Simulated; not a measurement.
System: Ge$_{3}$Pd, space group Pm-3n (No. 223), 8 atoms in the cell.

```cif
data_structure
_symmetry_space_group_name_H-M 'P 1'
_symmetry_Int_Tables_number 1
_cell_length_a 5.2424
_cell_length_b 5.2424
_cell_length_c 5.2424
_cell_angle_alpha 90.000
_cell_angle_beta 90.000
_cell_angle_gamma 90.000
_cell_volume 144.08
loop_
_atom_site_label
_atom_site_type_symbol
_atom_site_fract_x
_atom_site_fract_y
_atom_site_fract_z
_atom_site_occupancy
Ge1 Ge 0.50000 0.25000 0.00000 1
Ge2 Ge 0.50000 0.75000 0.00000 1
Ge3 Ge 0.25000 0.00000 0.50000 1
Ge4 Ge 0.75000 0.00000 0.50000 1
Ge5 Ge 0.00000 0.50000 0.25000 1
Ge6 Ge 0.00000 0.50000 0.75000 1
Pd1 Pd 0.50000 0.50000 0.50000 1
Pd2 Pd 0.00000 0.00000 0.00000 1
```

Computed with an electronic-structure code: DFT PBE, scalar-relativistic, plane waves, PAW, no spin polarisation, 8×8×8 k mesh, 420 eV cutoff.

What will the band structure and density of states look like? The path is Γ–X–M–Γ–R–X|R–M.

A metal: 6 bands cross the Fermi level along this path. At X the nearest levels lie 0.18 eV below and 0.93 eV above the Fermi level. The density of states at the Fermi level is about 2.9 per eV and cell (mean within 0.25 eV), or 0.36 per atom. By projected weight, the states within 0.3 eV of the Fermi level are Ge 4p (65 %), Pd 4d (20 %) and Ge 4s (15 %).

The structure is an invented one, so it need not be a known or stable phase.

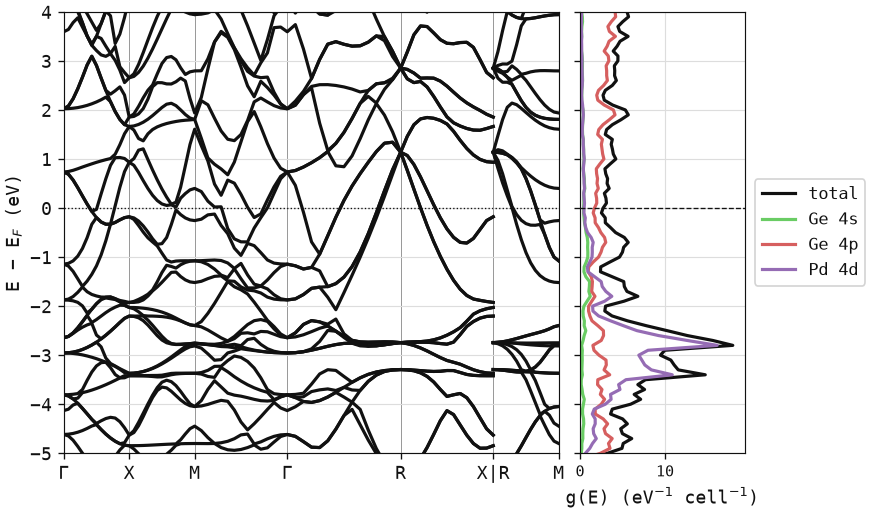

Band structure and density of states. Energies are counted from the Fermi level. The partial curves are projected on Löwdin-orthogonalised atomic shells.

Time and hardware: the PBE single point behind this (8 atoms in its input) took 2 min (wall time) on one thread of Arm Neoverse V1, with a peak memory of 0.78 GiB. The command was `dft run input.yaml --threads 1 --pin off --max-ram 2560MiB --backend cpu --events-out ev --progress --plain --runs-dir out`. The host was shared, and the program was a development build.
